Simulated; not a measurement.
# Preparing Al2GaN3 (Cm) as a host crystal

Aim: the runs on the perfect crystal Al2GaN3 (Cm) that a defect calculation needs first.

Program: an electronic-structure code. Level of theory: plane-wave PAW DFT, LDA; relaxation of the host's cell and atoms; PAW set soft_1, in the first sound run; inputs show where later runs differ. Results are calculated unless marked as measured.

### 1. The structure

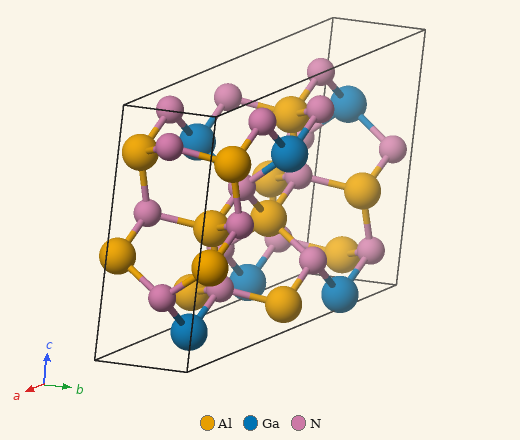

The cell as given, slightly off an axis (aluminium orange, gallium blue, nitrogen pink). This picture shows the conventional cell, with its axes. Some periodic images of atoms are drawn too.

Structure file:

```xyz
12
Lattice="5.7394 -1.5661 0.0000 5.7394 1.5661 0.0000 -1.8961 0.0000 7.1678" Properties=species:S:1:pos:R:3 pbc="T T T"
Al   -0.5163    0.0000    4.3775
Al    0.8515    0.0000    1.6010
Al    7.8664    0.0000    3.9824
Al    3.4376    0.0000    6.3556
Ga    6.5087    0.0000    6.7534
Ga    3.9539    0.0000    1.9952
N     8.2416    0.0000    5.8404
N     5.6746    0.0000    1.0546
N     1.1665    0.0000    3.4771
N     2.5127    0.0000    0.7078
N     9.5606    0.0000    3.1274
N     5.0911    0.0000    5.4204
```

### 2. Host cell relaxation

Cell and atoms are relaxed together, until forces and stress fall under their thresholds.

The input, cell/input.yaml:

```yaml
crystal:
  lattice:
    - [5.739423, -1.5660794, 0.0]
    - [5.739423, 1.5660794, 0.0]
    - [-1.8961007, 0.0, 7.1678386]
  atoms:
    - { symbol: Al, position: [0.05590277, 0.05590277, 0.61071069] }
    - { symbol: Al, position: [0.11107136, 0.11107136, 0.22336119] }
    - { symbol: Al, position: [0.77706652, 0.77706652, 0.5555975] }
    - { symbol: Al, position: [0.44593661, 0.44593661, 0.88668558] }
    - { symbol: Ga, position: [0.72264731, 0.72264731, 0.9421784] }
    - { symbol: Ga, position: [0.3904286, 0.3904286, 0.27835081] }
    - { symbol: "N", position: [0.8525735, 0.8525735, 0.81480579] }
    - { symbol: "N", position: [0.51865507, 0.51865507, 0.14713316] }
    - { symbol: "N", position: [0.18175624, 0.18175624, 0.48510354] }
    - { symbol: "N", position: [0.23520772, 0.23520772, 0.09875318] }
    - { symbol: "N", position: [0.90495916, 0.90495916, 0.43631081] }
    - { symbol: "N", position: [0.56843014, 0.56843014, 0.75620836] }
basis:
  ecutwfc: 420
  xc_grid: 2
hamiltonian:
  xc: lda
  pseudopotentials: { kind: paw, paw: { folder: soft_1 }, xc_functional: pbe }
kpoints:
  mp_grid: { grid: [9, 9, 4] }
scf:
  occupations: { method: fixed }
  max_iter: 100
relax:
  f_tol: 0.005
  max_steps: 60
  cell: {}
output:
  forces: true
  stress: true
checkpoint:
  write: "../cell.run"
  compress: false
  write_wavefunctions: false
  write_every: 100000
```

The run is started by

```sh
> dft run input.yaml --threads 8 --pin off --max-ram 15073MiB --backend cpu --events-out ev --progress --plain --runs-dir out
```

Numbers of over 12 decimals in the logs are rounded to 6 here.

Log:

```text
[... repeated set-up lines and file paths are left out, and long positions are rounded to six places ...]
Engine: dft, aarch64-unknown-linux-gnu
Pseudopotentials: kind: paw
Pseudopotential: Al, paw, valence charge 3, recommended cutoff 420 eV (normal), soft_1/Al.paw
Pseudopotential: Ga, paw, valence charge 13, recommended cutoff 420 eV (normal), soft_1/Ga.paw
Pseudopotential: N, paw, valence charge 5, recommended cutoff 420 eV (normal), soft_1/N.paw
Functional definition: SPW92
  exchange = slater_x
  correlation = pw_c
Crystal: 12 atoms, lattice volume = 128.855 Å³
Basis set: ecut = 420 eV, 2519 PW (Γ), exchange–correlation on 80×80×100 points (8 copies of the dense FFT grid, shifted against one another)
Bands: 46, of which v1, the nominal top of the filled ones, is band 34 counted from 1 (33 counted from 0)
Symmetry: 2 space group operations
Space group: Cm (ITA 8), of the structure as read, at distance tolerance 5.1e-5 Å
k-points: 95 of 324 (time reversal used)
Non-local potential: Al, projectors of the file, l = 0: 2, l = 1: 2, l = 2: 1
Non-local potential: Ga, projectors of the file, l = 0: 2, l = 1: 2, l = 2: 3, l = 3: 1
Non-local potential: N, projectors of the file, l = 0: 2, l = 1: 2, l = 2: 1
PAW form: soft (Blöchl's): semilocal exchange-correlation on the pseudo side does not see the compensation charge
PAW frozen core: Al, regenerated for the run's functional, and the local potential with it (the file was generated under x = pbe(κ = 0.804, μ = 0.219515), c = pbe(β = 0.066725))
PAW frozen core: Ga, regenerated for the run's functional, and the local potential with it (the file was generated under x = pbe(κ = 0.804, μ = 0.219515), c = pbe(β = 0.066725))
PAW frozen core: N, regenerated for the run's functional, and the local potential with it (the file was generated under x = pbe(κ = 0.804, μ = 0.219515), c = pbe(β = 0.066725))
PAW one-centre angular grid: Al, 110 points (default); XC on 64 Gauss nodes
PAW one-centre angular grid: Ga, 590 points (default); XC on 64 Gauss nodes
PAW one-centre angular grid: N, 110 points (default); XC on 64 Gauss nodes
Initial density: superposition of atomic densities (chi_scale 0.1, normalization cell, long waves kept (reshape's long-wave potential 0.28 eV rms))
Initial wavefunctions: pseudopotential atomic-orbital guess
Functional: x = slater, c = lda
SCF iter   1: F=—  HF=-11730.491523 eV  |F-HF|=—  |Δ(HF+E_count)|=         —  Δρ=1.25e-1  dr2=2.11e1  ethr=3.10e-3  ⟨swp⟩=4.7  Hψ=14572  notcnv=0  defer=851
preconditioner: auto → Resta (q_TF=auto, 2.453 Å⁻¹)  ε∞=3.8  [insulator: Δε(μ)=4.412 eV  Ē_g=16.130 eV  n_scr=30 (ndim 8)  ℏωp=27.0 eV  f_vac=0.000  ε∞_Penn≈3.8]
SCF iter   2: F=—  HF=-11724.203047 eV  |F-HF|=—  |Δ(HF+E_count)|=    6.29e0  Δρ=4.63e-2  dr2=1.70e0  ethr=3.10e-3  ⟨swp⟩=3.0  Hψ=9152  notcnv=0  defer=934
SCF iter   3: F=—  HF=-11723.654040 eV  |F-HF|=—  |Δ(HF+E_count)|=   5.49e-1  Δρ=2.08e-2  dr2=4.15e-1  ethr=2.50e-3  ⟨swp⟩=2.0  Hψ=4206  notcnv=0  defer=656
automatic band count: iteration 3 solves 43 bands in place of 46: the levels show a gap, and the empty bands left out lie too high to hold charge; the band table lists the bands solved (type scf.n_extra_bands for more)
SCF iter   4: F=—  HF=-11723.511077 eV  |F-HF|=—  |Δ(HF+E_count)|=   1.43e-1  Δρ=2.31e-3  dr2=4.84e-3  ethr=6.10e-4  ⟨swp⟩=3.0  Hψ=7209  notcnv=0  defer=665
SCF iter   5: F=—  HF=-11723.513855 eV  |F-HF|=—  |Δ(HF+E_count)|=   2.78e-3  Δρ=2.04e-3  dr2=2.88e-3  ethr=7.11e-6  ⟨swp⟩=2.9  Hψ=7380  notcnv=0  defer=665
SCF iter   6: F=—  HF=-11723.511918 eV  |F-HF|=—  |Δ(HF+E_count)|=   1.94e-3  Δρ=2.74e-4  dr2=7.65e-5  ethr=4.24e-6  ⟨swp⟩=2.0  Hψ=7241  notcnv=0  defer=665
SCF iter   7: F=—  HF=-11723.511966 eV  |F-HF|=—  |Δ(HF+E_count)|=   4.83e-5  Δρ=1.27e-4  dr2=2.12e-5  ethr=1.13e-7  ⟨swp⟩=2.0  Hψ=7319  notcnv=0  defer=526
SCF iter   8: F=—  HF=-11723.511967 eV  |F-HF|=—  |Δ(HF+E_count)|=   8.51e-7  Δρ=5.96e-5  dr2=3.78e-6  ethr=3.12e-8  ⟨swp⟩=2.0  Hψ=6912  notcnv=0  defer=529
SCF iter   9: F=—  HF=-11723.511967 eV  |F-HF|=—  |Δ(HF+E_count)|=   1.39e-7  Δρ=1.33e-5  dr2=2.50e-7  ethr=5.56e-9  ⟨swp⟩=2.0  Hψ=5654  notcnv=0  defer=531
SCF iter  10: F=-11723.511966 eV  HF=-11723.511967 eV  |F-HF|=7.54e-8  |Δ(HF+E_count)|=   4.83e-9  Δρ=8.08e-6  dr2=8.69e-8  ethr=1.47e-10  ⟨swp⟩=4.0  Hψ=13344  notcnv=0
SCF 1 converged in 10 iterations: F = -11723.511966 eV  dr2 = 8.69e-8
  greatest PAW one-centre occupation: 0.996 electrons in one spin orbital (limit 2), on the Ga atom at site 5 (counted from 0), in its partial waves of l = 2
relax step   1: F+E_penalty+E_count = -11723.51196644 eV  Δ(F+E_penalty+E_count) = +0.000e0 eV  max|allowed force component| = 2.123e-1 eV/Å  Δτ_max = 0.0000 Å  P = -4.513 GPa  Ω = 128.855 Å³  (10 SCF iters, dr2 threshold 1.00e-7 eV, accepted)
[... the SCF cycles and remarks between the steps are left out from here to the last step ...]
relax step   2: F+E_penalty+E_count = -11723.55139336 eV  Δ(F+E_penalty+E_count) = -3.943e-2 eV  max|allowed force component| = 8.158e-2 eV/Å  Δτ_max = 0.0064 Å  P = -2.044 GPa  Ω = 127.266 Å³  energy of the carried Pulay correction = +3.699e-3 eV  (6 SCF iters, dr2 threshold 1.20e-6 eV, accepted)
relax step   3: F+E_penalty+E_count = -11723.56288757 eV  Δ(F+E_penalty+E_count) = -1.149e-2 eV  max|allowed force component| = 9.859e-3 eV/Å  Δτ_max = 0.0033 Å  P = +0.074 GPa  Ω = 125.978 Å³  energy of the carried Pulay correction = +6.733e-3 eV  (5 SCF iters, dr2 threshold 1.20e-6 eV, accepted)
relax step   4: F+E_penalty+E_count = -11723.56279849 eV  Δ(F+E_penalty+E_count) = +8.908e-5 eV  max|allowed force component| = 1.208e-3 eV/Å  Δτ_max = 0.0003 Å  P = -0.002 GPa  Ω = 126.022 Å³  energy of the carried Pulay correction = +6.627e-3 eV  (4 SCF iters, dr2 threshold 1.90e-8 eV, accepted)
relax step   5: F+E_penalty+E_count = -11723.55685002 eV  Δ(F+E_penalty+E_count) = +5.948e-3 eV  max|allowed force component| = 1.239e-3 eV/Å  Δτ_max = 0.0000 Å  P = -0.085 GPa  Ω = 126.022 Å³  stress off target by 8.72e-2 GPa  SCF on the basis re-selected at this cell (its energy is not comparable with the rows above)  (6 SCF iters)
relax step   6: F+E_penalty+E_count = -11723.55698387 eV  Δ(F+E_penalty+E_count) = -1.338e-4 eV  max|allowed force component| = 4.569e-4 eV/Å  Δτ_max = 0.0001 Å  P = -0.001 GPa  Ω = 125.972 Å³  energy of the carried Pulay correction = +1.198e-4 eV  (4 SCF iters, dr2 threshold 1.90e-8 eV, accepted)
iter 1 solved again at ethr=6.25e-8 eV; its pass at ethr=3.10e-3 eV (dr2=4.25e-5 eV) is discarded
SCF iter   1: F=—  HF=-11723.556866 eV  |F-HF|=—  |Δ(HF+E_count)|=         —  Δρ=2.91e-6  dr2=5.10e-9  ethr=6.25e-8  ⟨swp⟩=3.0  Hψ=26570  notcnv=0  defer=949
eigensolver tolerance schedule: the retry pair's looser diagonalisation over-reported the residual by 8340.52 of it (diagonalisation noise at 0.20 of the residual, at the tolerance the schedule requests for it); [...]
SCF iter   2: F=—  HF=-11723.556858 eV  |F-HF|=—  |Δ(HF+E_count)|=   7.54e-6  Δρ=1.58e-6  dr2=1.74e-9  ethr=7.50e-12  ⟨swp⟩=2.4  Hψ=7113  notcnv=0  defer=847
SCF iter   3: F=—  HF=-11723.556858 eV  |F-HF|=—  |Δ(HF+E_count)|=  2.35e-10  Δρ=6.18e-7  dr2=3.76e-10  ethr=2.56e-12  ⟨swp⟩=2.9  Hψ=7281  notcnv=0  defer=847
SCF iter   4: F=-11723.556858 eV  HF=-11723.556858 eV  |F-HF|=1.46e-11  |Δ(HF+E_count)|=  1.82e-11  Δρ=1.55e-7  dr2=2.24e-11  ethr=1.00e-12  ⟨swp⟩=4.0  Hψ=13332  notcnv=0
SCF 7 converged in 4 iterations: F = -11723.556858 eV  dr2 = 2.24e-11
relax step   7: F+E_penalty+E_count = -11723.55685798 eV  Δ(F+E_penalty+E_count) = +1.259e-4 eV  max|allowed force component| = 4.454e-4 eV/Å  Δτ_max = 0.0000 Å  P = -0.002 GPa  Ω = 125.972 Å³  stress off target by 3.24e-3 GPa  SCF on the basis re-selected at this cell (its energy is not comparable with the rows above)  (4 SCF iters)
basis re-selected at this cell: Δ(F+E_penalty+E_count) = +1.259e-4 eV, ΔP = -0.001 GPa vs the last step (what re-selecting the basis moved, of the pressure what is left beyond the Pulay correction that the steps carried, after the strain that the cell walked [...]
SCF converged after 4 iterations
Free energy (F): -11723.556858 eV
Harris-Foulkes:  -11723.556858 eV  (|F-HF|=1.46e-11)
Internal energy: -11723.556858 eV  (E = F + TS)
E sigma→0 (E₀):  -11723.556858 eV
Fermi energy:    8.018718 eV
--- Per-component energies (eV) ---
  E_band       = 23.791103
  E_kinetic    = 1111.385462
  E_local      = -4744.477171  (includes V_loc(G=0)·N_el)
  E_nonlocal   = 83.476423
  E_hartree    = 2623.486620
  E_xc         = -636.412439
  E_vxc        = -690.534063  (∫ρ·V_xc dr)
  E_paw        = -6337.792594  (= ΣΔE_a)
  E_vpaw       = -983.037390  (= ΣTr[D̂ρ^β])
  E_aug_tail   = 0.004490  (compensation charges beyond the density's cutoff)
  E_ewald      = -3827.387743
  E_core_change = 4.160093  (= ΣΔE_core)
  E_smearing   = -0.000000  (= −TS)
  E_closure    = -0.000000  (closes the sum)
  Σ components = -11723.556858   (vs F -11723.556858, Δ=0.00e0)
--- Forces (eV/Å), atoms counted from 1 ---
  atom   1  Al     0.00000390     0.00000000     0.00011576
  atom   2  Al    -0.00022800     0.00000000     0.00033471
  atom   3  Al    -0.00033388     0.00000000     0.00007731
  atom   4  Al    -0.00039325     0.00000000     0.00031913
  atom   5  Ga    -0.00005401     0.00000000     0.00028272
  atom   6  Ga    -0.00001018     0.00000000     0.00007441
  atom   7  N      0.00017508     0.00000000     0.00015273
  atom   8  N      0.00001286     0.00000000    -0.00014208
  atom   9  N      0.00005374     0.00000000    -0.00029222
  atom  10  N      0.00024892     0.00000000    -0.00035094
  atom  11  N      0.00019850     0.00000000    -0.00044536
  atom  12  N      0.00032736     0.00000000    -0.00012587
  max |Σ_I F_I| component: 1.04e-6 eV/Å
--- Stress (GPa, compression-positive) ---
       -0.000035       0.000000      -0.002065
        0.000000      -0.002908       0.000000
       -0.002062       0.000000      -0.001914
  P = ⅓ Tr σ = -0.0016 GPa (-0.016 kbar)
--- Relaxed structure (5 steps of the walk, 5 accepted, 2 SCFs on fresh bases) ---
  F+E_penalty+E_count = -11723.55685798 eV   max|allowed force component| = 4.454e-4 eV/Å   (the final SCF, on the basis selected at the relaxed cell)
  cell:  # Å, volume = 125.9717 Å³
    - [5.695015, -1.554571, 0.000369074]
    - [5.695015, 1.554571, 0.000369074]
    - [-1.880969, 8.469087724307135e-18, 7.114269]
  atoms:
    - { symbol: Al, position: [0.055784, 0.055784, 0.610781] }
    - { symbol: Al, position: [0.111097, 0.111097, 0.223244] }
    - { symbol: Al, position: [0.776890, 0.776890, 0.555459] }
    - { symbol: Al, position: [0.445932, 0.445932, 0.887014] }
    - { symbol: Ga, position: [0.722954, 0.722954, 0.942425] }
    - { symbol: Ga, position: [0.390347, 0.390347, 0.278148] }
    - { symbol: N, position: [0.852266, 0.852266, 0.815104] }
    - { symbol: N, position: [0.518252, 0.518252, 0.147683] }
    - { symbol: N, position: [0.181669, 0.181669, 0.484945] }
    - { symbol: N, position: [0.235691, 0.235691, 0.098160] }
    - { symbol: N, position: [0.904662, 0.904662, 0.434997] }
    - { symbol: N, position: [0.569090, 0.569090, 0.757240] }
```

Elapsed: 27 s, on 8 threads of Arm Neoverse V2, shared host; peak memory 0.78 GiB; 3.5 min of CPU time.

Relaxation path:

| step | energy less that of the first step (eV) | largest force component (eV/Å) | pressure (GPa) | volume (Å³) |
| --- | --- | --- | --- | --- |
| 1 | 0.0000 | 0.2123 | -4.51 | 128.85 |
| 2 | -0.0394 | 0.0816 | -2.04 | 127.27 |
| 3 | -0.0509 | 0.0099 | 0.07 | 125.98 |
| 4 | -0.0508 | 0.0012 | 0.00 | 126.02 |
| 5 | -0.0449 | 0.0012 | -0.08 | 126.02 |
| 6 | -0.0450 | 0.0005 | 0.00 | 125.97 |
| 7* | -0.0449 | 0.0004 | 0.00 | 125.97 |

Relaxation steps marked * repeat the geometry before them on a plane-wave basis chosen anew for their cell, so energy and pressure can jump there. The log counts 2 steps on a newly chosen plane-wave basis, not all of them marked here; energy and pressure can jump at such steps.

Forces are held to the 2 operations that the run works with; a distortion that breaks them can't arise in this run.

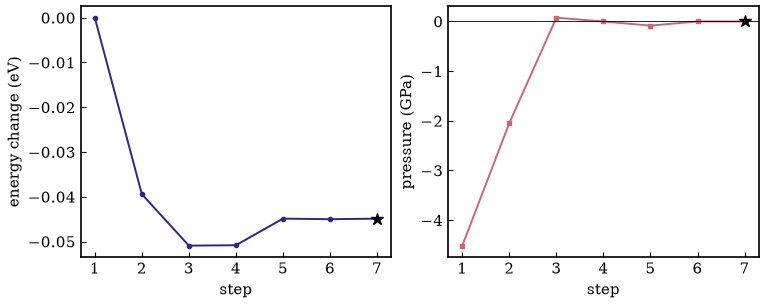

Energy and pressure along the relaxation. Stars mark steps on a basis chosen anew.

| cell as run | before | after | change |
| --- | --- | --- | --- |
| a (Å) | 5.949 | 5.903 | -0.8 % |
| b (Å) | 5.949 | 5.903 | -0.8 % |
| c (Å) | 7.414 | 7.359 | -0.8 % |
| α (°) | 104.28 | 104.27 | -0.0 % |
| β (°) | 104.28 | 104.27 | -0.0 % |
| γ (°) | 30.52 | 30.54 | +0.0 % |
| volume (Å³/atom) | 10.74 | 10.50 | -2.2 % |

Final coordinates:

```
Al Ga N
1.0
     5.69502   -1.55457    0.00037
     5.69502    1.55457    0.00037
    -1.88097    0.00000    7.11427
Al Ga N
4 2 6
Direct
  0.05578 0.05578 0.61078
  0.11110 0.11110 0.22324
  0.77689 0.77689 0.55546
  0.44593 0.44593 0.88701
  0.72295 0.72295 0.94242
  0.39035 0.39035 0.27815
  0.85227 0.85227 0.81510
  0.51825 0.51825 0.14768
  0.18167 0.18167 0.48495
  0.23569 0.23569 0.09816
  0.90466 0.90466 0.43500
  0.56909 0.56909 0.75724
```

Numbers from this step:

```yaml
pressure: -0.001619 GPa
```

The relaxation ends with a largest force component of 4.4e-4 eV/Å and a pressure of 0.00 GPa.

[end of part 1 of 3]

[Logs are printed without paths, hosts, clocks, repeated set-up lines and the standing remarks that a program may print on its own settings, such as how far it seeks lower states.]

[Hosts, paths, dates, database ids (printed as entryN), source tags and the programs' standing remarks are cut or masked in the printed files.]

[Runs of the host that timed out are not shown.]

[For some hosts the program warned that the k-mesh of the response run may be too coarse for force constants and the static dielectric constant; such warnings are not always shown.]

[The program warned that the k-mesh of a response run behind this text may be too coarse: force constants, and the static dielectric constant and all else formed from them, are not shown converged.]
